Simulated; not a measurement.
# The complex V_Al-O_N in AlN (P6_3mc) at charge 0, part 2 of 2

How does the lattice of AlN (P6_3mc) respond to V_Al-O_N at charge 0, and which states lie at the filling edge? The model is a cell of 96 host atoms with 1 site emptied and 1 O put on a site of the host.

Plane-wave PAW DFT, PBE; relaxation and single points of a defect supercell.

So far: Set-up; Relaxing the atoms, PBE.

## Step 2: Relaxing the atoms, PBE (continued)

Level of this step: plane-wave PAW DFT, PBE; relaxation of all atoms of a defect supercell.

The steps of the relaxation:

```
step  energy less that of the first step (eV)  largest force component (eV/Å)
   1                                   0.0000                          1.9437
   2                                  -2.3571                          1.0742
   3                                  -3.2185                          0.3966
   4                                  -3.2324                          0.0754
   5                                  -3.2333                          0.0078
   6                                  -3.2333                          0.0078
```

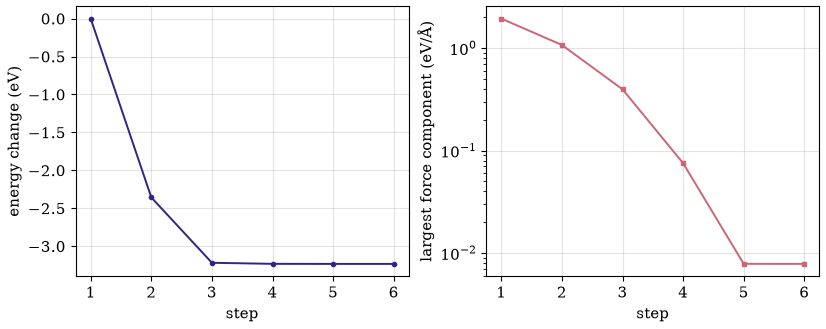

Energy and largest force along the relaxation.

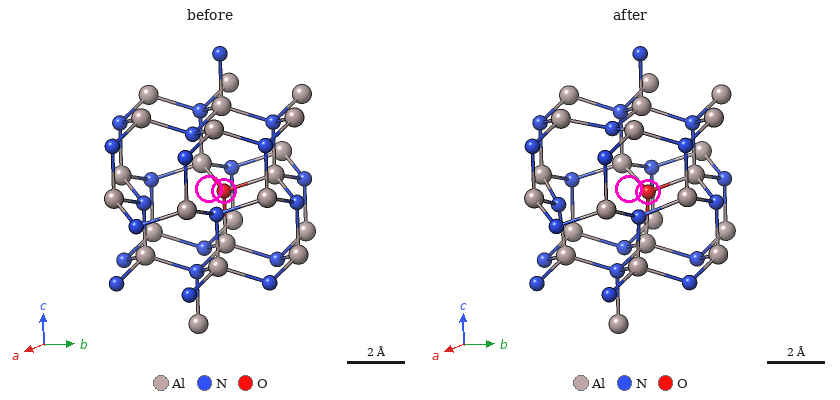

Before and after: the atoms that start within 5 Å of the centre. O81, which moves most, is ringed if it is among them. A ring with no atom in it marks the empty centre.

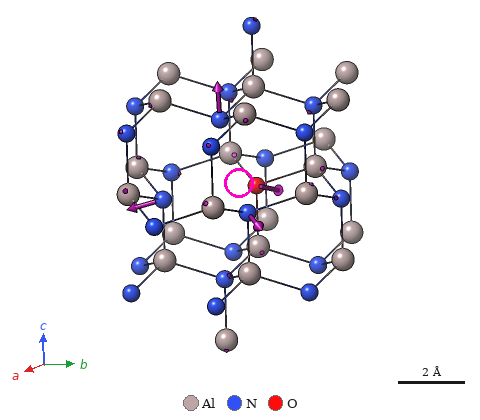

Displacements in the relaxation from the typed sites near the centre, exaggerated, the mean shift taken out; the longest in the cell stands for 0.28 Å. A ring marks the centre wherever it is empty.

The atoms that moved most (Å, from the sites as typed, ahead of the random displacement, the mean shift of all atoms taken out):

```
atom      dx      dy      dz  length
 O81  -0.227  -0.131  -0.097   0.280
 N91   0.011   0.007   0.218   0.218
 N82   0.173  -0.091  -0.054   0.203
 N83   0.008   0.194  -0.053   0.201
Al77   0.016   0.018   0.016   0.029
Al28   0.023   0.005   0.015   0.028
 N45  -0.002   0.014  -0.023   0.027
 N90   0.011  -0.008  -0.023   0.027
```

The largest force component ends at 0.0078 eV/Å, within the tolerance of 0.01 eV/Å. The energy fell by 3.23 eV, counted from the randomly displaced start.

The atoms nearest to the centre after the run:

| atom | distance (Å) |
| --- | --- |
| O81 | 1.231 |
| Al73 | 2.410 |
| Al76 | 2.424 |
| Al30 | 2.428 |
| N91 | 2.594 |
| N83 | 2.600 |
| N82 | 2.605 |
| N79 | 2.940 |
| Al84 | 2.951 |

## Step 3: Levels and charges at this geometry

This run also reports how far each state near the gap is spread, and the spin density at the nuclei.

Input file q0_M2.point/input.yaml:

```yaml
crystal:
  checkpoint: "../q0_M2.relax_smeared.run"
  host: checkpoint
basis:
  ecutwfc: 420
  xc_grid: 2
hamiltonian:
  xc: pbe
kpoints:
  mp_grid: { grid: [1, 1, 1] }
magnetization:
  spin_polarized: true
  initial_magnetization: 2
  spin_locking: { lock_magnetization: hard }
scf:
  occupations: { method: fermi_dirac, width: 0.01 }
  max_iter: 80
output:
  forces: true
  eigenvalues: true
  charged_corrections:
    epsilon: [4.48, 4.48, 4.7]
    static_epsilon: [8.29, 8.29, 9.84]
    defect_position: [0.583333, 0.666667, 0.470497]
  eigenstates: { localisation: true }
  populations: true
  efg: {}
  band_densities: [{ bands: [v1, v1] }, { bands: [c1, c1] }]
  write_density: true
  write_potential: true
  volumetric_format: npy
checkpoint:
  read: "../q0_M2.relax_smeared.run"
  write: "../q0_M2.point.run"
  compress: false
  write_wavefunctions: false
  write_every: 100000
```

Launch:

```sh
dft run input.yaml --threads 4 --pin off --max-ram 9420MiB --backend cpu --events-out ev --progress --plain --runs-dir out
```

Numbers of over 12 decimals in the logs are rounded to 6 here.

The log of the run:

```text
[...]
crystal.checkpoint: the structure is that of <dir>, a `relax` run, at its step 6: its result, under pbe at a charge of 0 e; 95 atoms read, 0 with a starting moment; crystal.structure_sha256 for this input is
[...]
Crystal: 95 atoms, lattice volume = 1021.939 Å³
Basis set: ecut = 420 eV, 20001 PW (Γ), exchange–correlation on 150×150×144 points (8 copies of the dense FFT grid, shifted against one another)
Bands: 287, of which v1, the nominal top of the filled ones, is band 191 counted from 1 (190 counted from 0)
Symmetry: 1 space group operations
[...]
k-points: 1
[...]
Starting moments: Σ|m| = 2 μB on 95 of 95 sites; this step starts from the density that it was given
[...]
SCF iter   1: F=—  HF=-44003.028485 eV  |F-HF|=—  |Δ(HF+E_count)|=         —  Δρ=6.70e-7 (↑5.81e-7 ↓6.70e-7)  dr2=1.28e-8  dr2_m=1.42e-9  M=2.000 μB ∫|m|=2.173 μB  β_m=0.30  ethr=1.06e-11  ⟨swp⟩=3.0  Hψ=1340  notcnv=0
[...]
SCF iter   2: F=-44003.028485 eV  HF=-44003.028485 eV  |F-HF|=3.33e-9  |Δ(HF+E_count)|=   2.51e-9  Δρ=4.66e-7 (↑4.64e-7 ↓4.66e-7)  dr2=7.14e-9  dr2_m=6.71e-10  M=2.000 μB ∫|m|=2.173 μB  ethr=3.35e-12  ⟨swp⟩=6.0  Hψ=2273  notcnv=0
SCF 1 converged in 2 iterations: F = -44003.028485 eV  dr2 = 7.14e-9
[...]
SCF converged after 2 iterations
Magnetization: 2.0000 μB (192.0000 up, 190.0000 down)
Absolute magnetization: 2.1773 μB (∫|ρ↑−ρ↓|, with the PAW one-centre terms)
[...]
Per-site moments (μB) at R_I (Å): [(-4.718120120034848e-6, 0.784114), (2.4540418789902817e-5, 0.784603), (3.6861258184615985e-5, 0.782593), [... 92 left out ...]
Free energy (F): -44003.028485 eV
[...]
Internal energy: -44003.028485 eV  (E = F + TS)
E sigma→0 (E₀):  -44003.028485 eV
Fermi energy:    7.334024 (↑ 8.783489, ↓ 7.334024) eV
[...]
--- Forces (eV/Å), atoms counted from 1 ---
  atom   1  Al    -0.00160359     0.00163145    -0.00193735
  atom   2  Al     0.00094388     0.00128025    -0.00122411
  [... 27 atoms left out ...]
  atom  30  Al    -0.00103468    -0.00304765     0.00089718
  [... 42 atoms left out ...]
  atom  73  Al    -0.00240769    -0.00177198    -0.00741950
  [... 2 atoms left out ...]
  atom  76  Al    -0.00505250    -0.00045340    -0.00042410
  [... 2 atoms left out ...]
  atom  79  N     -0.00118868     0.00132605     0.00266766
  [... 1 atom left out ...]
  atom  81  O      0.00641898     0.00463370     0.00492203
  atom  82  N     -0.00564630    -0.00170743     0.00129714
  atom  83  N     -0.00457191    -0.00145783     0.00096400
  atom  84  Al    -0.00008066    -0.00039380     0.00311542
  [... 5 atoms left out ...]
  atom  90  N      0.00180423     0.00026415    -0.00264839
  atom  91  N      0.00067460     0.00020212    -0.00239238
  [... 4 atoms left out ...]
  max |Σ_I F_I| component: 5.48e-4 eV/Å
--- PAW observables at the nuclei: V_zz in 10²¹ V/m², potentials from the cell's mean, atoms counted from 1 ---
  [... 58 lines on atoms farther from the defect left out ...]
  atom  30  Al V_zz =    +1.560099   η = 0.6320   by run symmetry: allowed
            electrostatic potential = -1230.371482 V   contact ρ = 10081.252195 e/Å³   contact ρ_s (e/Å³): all electrons +0.001994, valence +0.001976
  [... 84 lines on atoms farther from the defect left out ...]
  atom  73  Al V_zz =    +2.346737   η = 0.1745   by run symmetry: allowed
[...]
atom  76  Al V_zz =    +1.560906   η = 0.6299   by run symmetry: allowed
[...]
atom  79  N  V_zz =    +0.286285   η = 0.6542   by run symmetry: allowed
[...]
atom  81  O  V_zz =    -5.893377   η = 0.0142   by run symmetry: allowed
[...]
atom  82  N  V_zz =    +6.666386   η = 0.0692   by run symmetry: allowed
[...]
atom  83  N  V_zz =    +6.625785   η = 0.0698   by run symmetry: allowed
[...]
atom  84  Al V_zz =    -1.139108   η = 0.8614   by run symmetry: allowed
[...]
atom  90  N  V_zz =    +0.425800   η = 0.0917   by run symmetry: allowed
[...]
atom  91  N  V_zz =    +5.987448   η = 0.0080   by run symmetry: allowed
[...]
--- Band table (eV) ---
[...]
--- Löwdin populations: 95 sites ---
  site symbol       q [e]    m [muB]
     0     Al      1.9071    -0.0011
     1     Al      1.9073    -0.0009
  [... 27 atoms left out ...]
    29     Al      1.8380    -0.0005
  [... 42 atoms left out ...]
    72     Al      1.8400    -0.0007
  [... 2 atoms left out ...]
    75     Al      1.8380    -0.0005
  [... 2 atoms left out ...]
    78      N      6.0263     0.0119
  [... 1 atom left out ...]
    80      O      6.8093     0.0000
    81      N      5.8248     0.5948
    82      N      5.8262     0.5917
    83     Al      1.9040    -0.0076
  [... 5 atoms left out ...]
    89      N      6.0289     0.0005
    90      N      5.8499     0.5352
  [... 4 atoms left out ...]
  spilling = 0.007975 (of n_electrons = 382.000000)
--- Band densities, each state counted as filled ---
  window                                       electrons  max residual (eV)  cut levels
  bands: [v1, v1]                    1.000000 + 1.000000             1.4e-5           0
  bands: [c1, c1]                    1.000000 + 1.000000             1.2e-5           0
```

Elapsed: 37 s, on 4 threads of Arm Neoverse N1, shared host; peak memory 1.8 GiB.

From eigenstates.tsv, first k-point; energies on the run's zero. The participation number counts the atoms that a state is spread over, of 95; bands count from 0.

| spin | band | energy (eV) | occupation | participation | largest share on | share |
| --- | --- | --- | --- | --- | --- | --- |
| down | 184 | 6.246 | 1.00 | 43.4 | N91 | 0.08 |
| down | 185 | 6.282 | 1.00 | 34.4 | N82 | 0.06 |
| down | 186 | 6.510 | 1.00 | 54.6 | N94 | 0.03 |
| down | 187 | 6.537 | 1.00 | 58.1 | N34 | 0.03 |
| down | 188 | 6.684 | 1.00 | 55.2 | N19 | 0.03 |
| down | 189 | 7.000 | 1.00 | 8.5 | N91 | 0.20 |
| down | 190 | 7.673 | 0.00 | 3.9 | N83 | 0.45 |
| down | 191 | 7.676 | 0.00 | 4.3 | N91 | 0.40 |
| down | 192 | 10.813 | 0.00 | 92.9 | O81 | 0.02 |
| down | 193 | 11.850 | 0.00 | 78.5 | Al88 | 0.02 |
| down | 194 | 11.871 | 0.00 | 80.3 | Al29 | 0.03 |
| up | 186 | 6.268 | 1.00 | 28.1 | N82 | 0.09 |
| up | 187 | 6.441 | 1.00 | 32.0 | N82 | 0.09 |
| up | 188 | 6.494 | 1.00 | 12.0 | N91 | 0.27 |
| up | 189 | 6.536 | 1.00 | 52.1 | N82 | 0.04 |
| up | 190 | 6.583 | 1.00 | 13.7 | N83 | 0.17 |
| up | 191 | 6.773 | 1.00 | 27.4 | N91 | 0.14 |
| up | 192 | 10.794 | 0.00 | 93.0 | O81 | 0.02 |
| up | 193 | 11.847 | 0.00 | 78.3 | Al88 | 0.02 |
| up | 194 | 11.866 | 0.00 | 80.4 | Al29 | 0.03 |
| up | 195 | 12.016 | 0.00 | 73.7 | Al50 | 0.02 |
| up | 196 | 12.054 | 0.00 | 73.2 | Al51 | 0.02 |

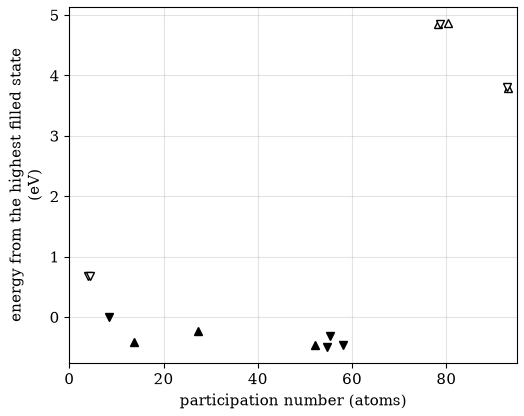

States next to the filling edge at the first k-point: energy against spread. Filled marks are occupied, open marks empty; triangles up and down are the spins.

Under PBE at the zone centre alone, the highest filled state is spin down, spread over 9 of 95 atoms, and the lowest empty one, 0.67 eV above it, is spin down, spread over 4 of 95 atoms.

Valence electrons by atom (Löwdin), nearest atoms first, with the excess over far atoms of the same element, which can also hold differences between inequivalent host sites (the log counts sites from 0):

```csv
atom,distance from the centre (Å),electrons,excess
O81,1.23,6.809,-
Al73,2.41,1.840,-0.069
Al76,2.42,1.838,-0.071
Al30,2.43,1.838,-0.071
N91,2.59,5.850,-0.176
N83,2.60,5.826,-0.199
N82,2.61,5.825,-0.201
N79,2.94,6.026,0.001
```

The largest moments in the atoms' spheres: N82 0.39, N83 0.39, N91 0.36, N58 0.03, N10 0.03, N95 0.03 μB.

Contact couplings A = (2/3) μ0 ge μB gN μN ρs / (2S h), for each element's most abundant magnetic isotope:

```
atom  isotope  distance from the centre (Å)  contact spin density (e/Å³)  A (MHz)
 N83      14N                          2.60                        0.442     10.6
 N82      14N                          2.61                        0.442     10.6
Al77     27Al                          3.97                       -0.111     -9.6
Al28     27Al                          3.97                       -0.110     -9.5
 N91      14N                          2.59                        0.368      8.8
Al85     27Al                          3.69                      -0.0956     -8.3
Al86     27Al                          3.69                      -0.0956     -8.3
Al84     27Al                          2.95                      -0.0922     -8.0
Al52     27Al                          3.28                      -0.0881     -7.6
Al54     27Al                          3.27                      -0.0873     -7.5
```

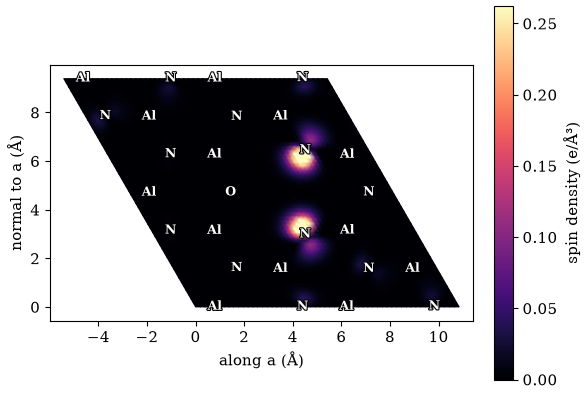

Spin density in the ab plane at fractional z = 0.470, through the centre, with atoms of Al and N and O within 0.45 Å of it.

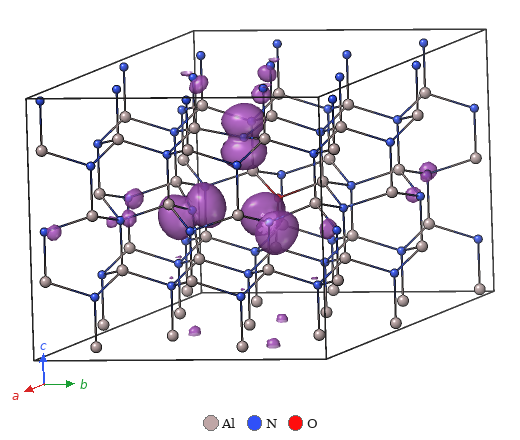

Surface of spin density = 0.027 e/Å³, which holds about 70 % of the integral of its size.

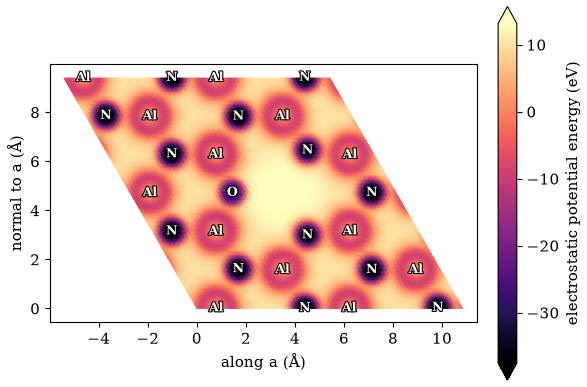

Electrostatic potential energy in the ab plane at fractional z = 0.470, through the centre, with atoms of Al and N and O within 0.45 Å of it. With pseudopotentials it is smooth inside the atoms' cores, unlike the true potential.

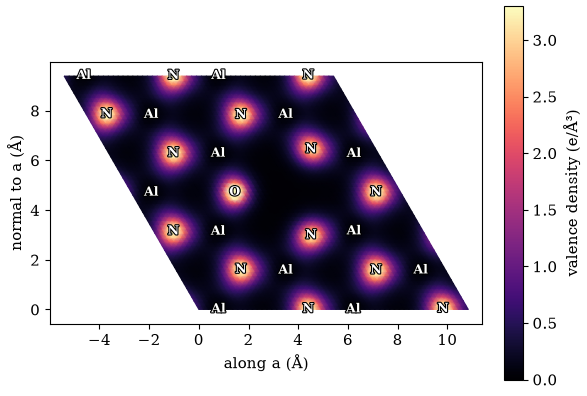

Valence density in the ab plane at fractional z = 0.470, through the centre, with atoms of Al and N and O within 0.45 Å of it. It is the smooth field of the valence electrons, not physical close to the nuclei.

From the caveats of place-levels on the PBE run of this state at the zone centre alone, each cut to its opening words:

- charge 0 (2 μB): its only k-point is the zone centre, where a defect's energies can be off by tenths of an eV or more
- charge 0 (2 μB): flagged: stability check not made

## Step 4: Outcome

```
charge                                                                 : 0
total moment                                                           : 2.00 μB, locked in the input
energy gained in the first finished relaxation of this state as set up : 3.23 eV, from the randomly displaced start
largest displacement from the ideal sites                              : 0.28 Å
atoms nearest to the centre                                            : O 1.23, Al 2.41, Al 2.42, Al 2.43, N 2.59, N 2.60, N 2.61 Å
highest filled state at the first k-point                              : spin down, spread over 9 of 95 atoms
lowest empty state at the first k-point                                : 0.67 eV above it, spin down, spread over 4 of 95 atoms
largest moment in an atom's sphere                                     : 0.39 μB on N82; 2 others come within a tenth of that
largest contact hyperfine coupling                                     : 10.6 MHz (14N, N83)
```

**Reading.** At charge 0 the cell relaxes by 3.23 eV from its start (a figure that depends in part on that start) in its first finished relaxation; after the last one (PBE) atoms stand up to 0.28 Å from the ideal sites; at the first k-point the highest filled state is spread over 9 of 95 atoms and the lowest empty one lies 0.67 eV above it. place-levels (PBE) holds charge 0 at 2 μB. The energy fell by 3.233 eV from the randomly displaced start; against the sites as typed, O81 ends farthest off, by 0.28 Å, once the mean shift is taken out. Keep in mind: sampling at the zone centre alone can move energies of charged and open-shell states by tenths of an eV or more in cells of this size; PBE makes the gap too small and tends to spread out bound carriers.

[Logs are printed without paths, hosts, clocks, repeated set-up lines and the standing remarks that a program may print on its own settings, such as how far it seeks lower states.]

[Hosts, paths, dates, database ids (printed as entryN), source tags and the programs' standing remarks are cut or masked in the printed files.]

[A defect's name tells the site on which it was built; relaxed atoms can leave that site.]

[For some hosts the program warned that the k-mesh of the response run may be too coarse for force constants and the static dielectric constant; such warnings are not shown here.]
